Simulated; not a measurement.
# BeBH (singlet): one geometry, many settings at a displaced geometry (v2)

Aim: run BeBH (singlet) at one geometry under a spread of methods and options, and see what each costs and gives.

Computed with an electronic-structure code, Gaussian basis. Level: the settings change from run to run.

28 further runs of the same task are left out: 10 for a known fault of the program, 9 that didn't finish, 9 set aside as unsound or not needed.

## (1) The system

The geometry is a PBE0/def2-TZVP stationary point (not a proven minimum) with its atoms shifted at random (size 0.100 Å).

3 atoms, charge 0, spin multiplicity 1.

Atoms are counted from 1 here; the program's logs count them from 0.

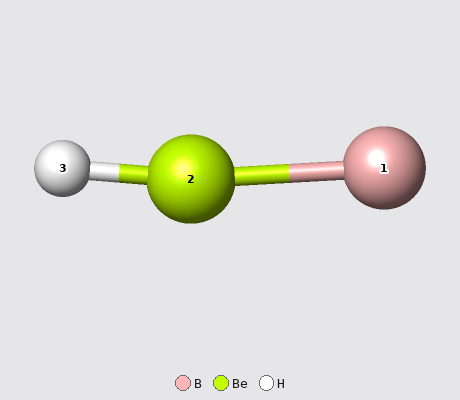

The geometry (boron pink, beryllium green, hydrogen white); atoms are numbered from 1 in the order of the file.

## (2) HF/def2-SVP

in.yaml

```yaml
crystal:
  periodic: [false, false, false]
  atoms:
    - {symbol: B, position_ang: [0.084376, 0.005225, 1.804823]}
    - {symbol: Be, position_ang: [-0.080498, 0.013599, -0.225982]}
    - {symbol: H, position_ang: [-0.003878, -0.018825, -1.578841]}
basis:
  gaussian: {orbitals: def2-SVP}
magnetization: {spin_polarized: true, initial_magnetization: 0}
hamiltonian: {xc: hf}
output: {orbitals: {seedname: orbitals}}
```

The run is started by

```bash
$ dft run in.yaml --threads 1 --pin off --events-out ev --progress --plain --max-ram 2393MiB
```

What it wrote:

```text
Functional definition: HF
  name "HF"
  cite "Fock, Z. Phys. 61, 126 (1930) doi:10.1007/BF01340294"
  parent pbe
  exchange = exact_x
  correlation = 0
323 factors; integrals over basis functions are off by at most 5.1e-4 eV
mean field evaluation 1: about -1078.7850 eV, gradient 7.2e0 eV
mean field evaluation 2: about -1078.8313 eV, gradient 7.3e0 eV
mean field evaluation 4: about -1079.8053 eV, gradient 6.3e-1 eV
mean field evaluation 8: about -1079.8155 eV, gradient 2.5e-3 eV
mean field evaluation 16: about -1080.3353 eV, gradient 2.5e-2 eV
mean field evaluation 32: about -1080.3356 eV, gradient 2.6e-2 eV
mean field evaluation 64: about -1080.0265 eV, gradient 2.9e0 eV
mean field evaluation 96: about -1080.3353 eV, gradient 1.1e-3 eV
mean field evaluation 128: about -1079.9793 eV, gradient 5.2e-1 eV
mean field evaluation 160: about -1080.3299 eV, gradient 3.0e-1 eV
mean field evaluation 192: about -1077.5493 eV, gradient 6.3e0 eV
mean field evaluation 224: about -1079.8730 eV, gradient 5.5e-1 eV
mean field evaluation 256: about -1080.3350 eV, gradient 8.9e-2 eV
mean field evaluation 288: about -1079.8154 eV, gradient 1.5e-2 eV
mean field evaluation 320: about -1080.3353 eV, gradient 3.9e-4 eV
mean field evaluation 352: about -1079.2486 eV, gradient 4.8e0 eV
mean field evaluation 384: about -1080.3355 eV, gradient 1.7e-2 eV
mean field -1080.33563440 eV, -39.7016022865 hartree, gradient 5.9e-6 eV, S^2 0.818840; 9 other end points of the search recorded, 0 dependent functions left out
reference -1080.33563440 eV, -39.7016022865 hartree; 5, 5 occupied and 23, 23 virtual orbitals, 323 factors
Total energy: -1080.33563440 eV, -39.7016022865 hartree
```

It took 2.6 s on 1 thread of AMD EPYC, shared host.

From the report: ⟨S²⟩ of the determinant 0.819 (pure singlet: 0.00). The determinant is far from a pure spin state, so its energy mixes those of several spin states (harmless only where they are near-degenerate, as at dissociation).

## (3) CISD/STO-3G

in.yaml

```yaml
crystal:
  periodic: [false, false, false]
  atoms:
    - {symbol: B, position_ang: [0.084376, 0.005225, 1.804823]}
    - {symbol: Be, position_ang: [-0.080498, 0.013599, -0.225982]}
    - {symbol: H, position_ang: [-0.003878, -0.018825, -1.578841]}
basis:
  gaussian: {orbitals: STO-3G}
hamiltonian: {pseudopotentials: {relativity: scalar}}
correlation: {active_space: {ras: {orbitals: [5, 0, 6], electrons: 10, max_holes: 2, max_particles: 2}, fixed_orbitals: true}}
output: {forces: true}
```

Launched as before.

What it wrote:

```text
Functional definition: HF
  name "HF"
  cite "Fock, Z. Phys. 61, 126 (1930) doi:10.1007/BF01340294"
  parent pbe
  exchange = exact_x
  correlation = 0
130 factors; integrals over basis functions are off by at most 1.9e-3 eV
mean field evaluation 1: about -1063.9114 eV, gradient 1.4e1 eV
mean field evaluation 2: about -1064.0471 eV, gradient 1.4e1 eV
mean field evaluation 4: about -1065.7196 eV, gradient 6.7e-1 eV
mean field evaluation 8: about -1065.7204 eV, gradient 4.7e-4 eV
mean field evaluation 16: about -1063.8091 eV, gradient 4.4e0 eV
mean field evaluation 32: about -1061.9205 eV, gradient 2.0e0 eV
mean field -1065.72036729 eV, -39.1645011266 hartree, gradient 2.1e-6 eV, S^2 0.000000; 4 other end points of the search recorded, 0 dependent functions left out
reference -1065.72036729 eV, -39.1645011266 hartree; 5, 5 occupied and 6, 6 virtual orbitals, 130 factors
state -1067.81969923 eV, -39.2416501526 hartree
the calculation of the forces begins
Total energy: -1067.81969923 eV, -39.2416501526 hartree
Relativity: scalar
Atom 0 at     0.084376     0.005225     1.804823 Å, force    -0.021861     0.008057     0.289900 eV/Å
Atom 1 at    -0.080498     0.013599    -0.225982 Å, force     0.126105    -0.037222    -0.927245 eV/Å
Atom 2 at    -0.003878    -0.018825    -1.578841 Å, force    -0.104243     0.029165     0.637345 eV/Å
Dipole moment:    -0.035124     0.008187     0.082783 e Å
```

Wall time 0.4 s (1 thread of AMD EPYC, shared host).

From the report: 681 determinants.

## (4) BCCD/6-31G*

in.yaml

```yaml
crystal:
  periodic: [false, false, false]
  atoms:
    - {symbol: B, position_ang: [0.084376, 0.005225, 1.804823]}
    - {symbol: Be, position_ang: [-0.080498, 0.013599, -0.225982]}
    - {symbol: H, position_ang: [-0.003878, -0.018825, -1.578841]}
basis:
  gaussian: {orbitals: "6-31G*"}
magnetization: {spin_polarized: false}
hamiltonian: {xc: {name: PBE0}, pseudopotentials: {relativity: scalar}}
correlation: {method: bccd, electrons: all}
output: {forces: true}
```

Same command.

What it wrote:

```text
Functional definition: PBE0
  name "PBE0"
  cite "Adamo & Barone, J. Chem. Phys. 110, 6158 (1999) doi:10.1063/1.478522"
  cite "Perdew, Burke & Ernzerhof, Phys. Rev. Lett. 77, 3865 (1996) doi:10.1103/PhysRevLett.77.3865"
  parent pbe
  parameter a = 0.25
  parameter kappa = 0.804
  parameter beta = 0.06672455060314922
  exchange = (1 - a)*pbe_x(kappa = kappa, mu = beta*pi^2/3) + a*exact_x
  correlation = pbe_c(beta = beta)
312 factors; integrals over basis functions are off by at most 7.1e-4 eV
mean field evaluation 1: about -1085.9874 eV, gradient 7.3e0 eV
mean field evaluation 2: about -1085.9841 eV, gradient 7.3e0 eV
mean field evaluation 4: about -1086.2127 eV, gradient 2.6e-1 eV
mean field evaluation 8: about -1086.2128 eV, gradient 6.9e-3 eV
mean field evaluation 16: about -1086.2128 eV, gradient 4.3e-6 eV
mean field -1086.21277193 eV, -39.9175831069 hartree, gradient 4.3e-6 eV, S^2 0.000000; 0 other end points of the search recorded, 0 dependent functions left out; unrestricted orbitals would lower it
reference -1080.80608192 eV, -39.7188909139 hartree; 5, 5 occupied and 27, 27 virtual orbitals, 312 factors
second order -2.52992182 eV of doubles, -0.10601230 eV of singles
cycle   1  -3.13665056 eV  change   -5.0e-1 eV  update   7.1e-2
cycle   2  -3.43279664 eV  change   -3.0e-1 eV  update   3.7e-2
cycle   3  -3.46886763 eV  change   -3.6e-2 eV  update   1.6e-2
cycle   4  -3.47913346 eV  change   -1.0e-2 eV  update   9.2e-3
cycle   5  -3.48462468 eV  change   -5.5e-3 eV  update   5.2e-3
cycle   6  -3.48535887 eV  change   -7.3e-4 eV  update   2.3e-3
cycle   7  -3.48607975 eV  change   -7.2e-4 eV  update   8.5e-4
cycle   8  -3.48631784 eV  change   -2.4e-4 eV  update   3.4e-4
cycle   9  -3.48624469 eV  change    7.3e-5 eV  update   1.9e-4
cycle  10  -3.48623464 eV  change    1.0e-5 eV  update   1.3e-4
cycle  11  -3.48627075 eV  change   -3.6e-5 eV  update   9.4e-5
cycle  12  -3.48628474 eV  change   -1.4e-5 eV  update   5.5e-5
cycle  13  -3.48625834 eV  change    2.6e-5 eV  update   2.6e-5
cycle  14  -3.48623611 eV  change    2.2e-5 eV  update   9.4e-6
cycle  15  -3.48623218 eV  change    3.9e-6 eV  update   3.2e-6
cycle  16  -3.48623360 eV  change   -1.4e-6 eV  update   1.6e-6
cycle  17  -3.48623435 eV  change   -7.4e-7 eV  update   8.8e-7
the calculation of the forces begins
Total energy: -1084.29231627 eV, -39.8470076631 hartree
Relativity: scalar
Atom 0 at     0.084376     0.005225     1.804823 Å, force    -0.060495     0.010776    -0.125085 eV/Å
Atom 1 at    -0.080498     0.013599    -0.225982 Å, force     0.143606    -0.029370    -0.008122 eV/Å
Atom 2 at    -0.003878    -0.018825    -1.578841 Å, force    -0.083111     0.018594     0.133207 eV/Å
Dipole moment:    -0.068936     0.011814    -0.180018 e Å
```

Run time: 2.4 s. Hardware: 1 thread of AMD EPYC, shared host.

From the report: correlation -3.4862 eV; largest double amplitude 0.10.

## (5) CCSD on RHF/cc-pVTZ

in.yaml

```yaml
crystal:
  periodic: [false, false, false]
  atoms:
    - {symbol: B, position_ang: [0.084376, 0.005225, 1.804823]}
    - {symbol: Be, position_ang: [-0.080498, 0.013599, -0.225982]}
    - {symbol: H, position_ang: [-0.003878, -0.018825, -1.578841]}
basis:
  gaussian: {orbitals: cc-pVTZ}
magnetization: {spin_polarized: false}
hamiltonian: {pseudopotentials: {relativity: scalar}}
correlation: {method: ccsd, electrons: all}
```

The command is unchanged.

What it wrote:

```text
Functional definition: HF
  name "HF"
  cite "Fock, Z. Phys. 61, 126 (1930) doi:10.1007/BF01340294"
  parent pbe
  exchange = exact_x
  correlation = 0
433 factors; integrals over basis functions are off by at most 1.1e-3 eV
mean field evaluation 1: about -1080.3070 eV, gradient 1.1e1 eV
mean field evaluation 2: about -1080.3062 eV, gradient 1.1e1 eV
mean field evaluation 4: about -1081.3431 eV, gradient 9.9e-1 eV
mean field evaluation 8: about -1081.3568 eV, gradient 2.1e-3 eV
mean field evaluation 16: about -1067.9336 eV, gradient 2.3e1 eV
mean field evaluation 32: about -1078.6620 eV, gradient 1.2e-4 eV
mean field evaluation 64: about -1081.3369 eV, gradient 2.0e0 eV
mean field evaluation 96: about -1068.4122 eV, gradient 4.3e0 eV
mean field evaluation 128: about -1065.2089 eV, gradient 2.0e1 eV
mean field evaluation 160: about -1078.5833 eV, gradient 2.6e0 eV
mean field evaluation 192: about -1078.4373 eV, gradient 3.9e0 eV
mean field evaluation 224: about -1078.7703 eV, gradient 1.1e0 eV
mean field -1081.35681840 eV, -39.7391301062 hartree, gradient 4.9e-6 eV, S^2 0.000000; 8 other end points of the search recorded, 0 dependent functions left out; unrestricted orbitals would lower it
determinant -1081.35681840 eV, -39.7391301062 hartree, with singles and doubles -1085.87252146 eV, -39.9050791328 hartree
determinant -1078.66201164 eV, -39.6400977844 hartree, with singles and doubles -1083.25951591 eV, -39.8090529500 hartree
determinant -1078.65749670 eV, -39.6399318633 hartree, with singles and doubles -1083.25518930 eV, -39.8088939499 hartree
reference -1081.35681840 eV, -39.7391301062 hartree; 5, 5 occupied and 69, 69 virtual orbitals, 433 factors
second order -3.43191437 eV of doubles, -0.00000000 eV of singles
cycle   1  -4.37173345 eV  change   -3.8e-1 eV  update   2.5e-2
cycle   2  -4.37990929 eV  change   -8.2e-3 eV  update   4.9e-3
cycle   3  -4.38240158 eV  change   -2.5e-3 eV  update   2.1e-3
cycle   4  -4.38414396 eV  change   -1.7e-3 eV  update   1.0e-3
cycle   5  -4.38504966 eV  change   -9.1e-4 eV  update   6.1e-4
cycle   6  -4.38553703 eV  change   -4.9e-4 eV  update   3.5e-4
cycle   7  -4.38577474 eV  change   -2.4e-4 eV  update   1.8e-4
cycle   8  -4.38586920 eV  change   -9.4e-5 eV  update   7.7e-5
cycle   9  -4.38587910 eV  change   -9.9e-6 eV  update   3.2e-5
cycle  10  -4.38586846 eV  change    1.1e-5 eV  update   1.6e-5
cycle  11  -4.38586703 eV  change    1.4e-6 eV  update   1.1e-5
Total energy: -1085.74268543 eV, -39.9003077466 hartree
Relativity: scalar
```

Run time: 9.6 s. Hardware: 1 thread of AMD EPYC, shared host.

From the report: correlation -4.3859 eV; T1 0.011; largest double amplitude 0.08.

## (6) CISD/x2c-TZVPPall

in.yaml

```yaml
crystal:
  periodic: [false, false, false]
  atoms:
    - {symbol: B, position_ang: [0.084376, 0.005225, 1.804823]}
    - {symbol: Be, position_ang: [-0.080498, 0.013599, -0.225982]}
    - {symbol: H, position_ang: [-0.003878, -0.018825, -1.578841]}
basis:
  gaussian: {orbitals: x2c-TZVPPall}
correlation: {active_space: {ras: {orbitals: [3, 0, 59], electrons: 6, max_holes: 2, max_particles: 2}, fixed_orbitals: true}}
```

Launched as before.

What it wrote:

```text
Functional definition: HF
  name "HF"
  cite "Fock, Z. Phys. 61, 126 (1930) doi:10.1007/BF01340294"
  parent pbe
  exchange = exact_x
  correlation = 0
418 factors; integrals over basis functions are off by at most 1.0e-3 eV
mean field evaluation 1: about -1080.3080 eV, gradient 1.0e1 eV
mean field evaluation 2: about -1080.3102 eV, gradient 1.0e1 eV
mean field evaluation 4: about -1081.3250 eV, gradient 9.4e-1 eV
mean field evaluation 8: about -1081.3374 eV, gradient 1.8e-3 eV
mean field evaluation 16: about -1078.6349 eV, gradient 1.3e-3 eV
mean field evaluation 32: about -1078.6230 eV, gradient 1.6e0 eV
mean field -1081.33742299 eV, -39.7384173380 hartree, gradient 4.6e-6 eV, S^2 0.000000; 4 other end points of the search recorded, 0 dependent functions left out
reference -1081.33742299 eV, -39.7384173380 hartree; 5, 5 occupied and 59, 59 virtual orbitals, 418 factors
state -1084.85155717 eV, -39.8675593871 hartree
Total energy: -1084.85155717 eV, -39.8675593871 hartree
Relativity: scalar
```

Wall time 5.5 s (1 thread of AMD EPYC, shared host).

From the report: 23,596 determinants.

(Continued in part 2 of 2.)
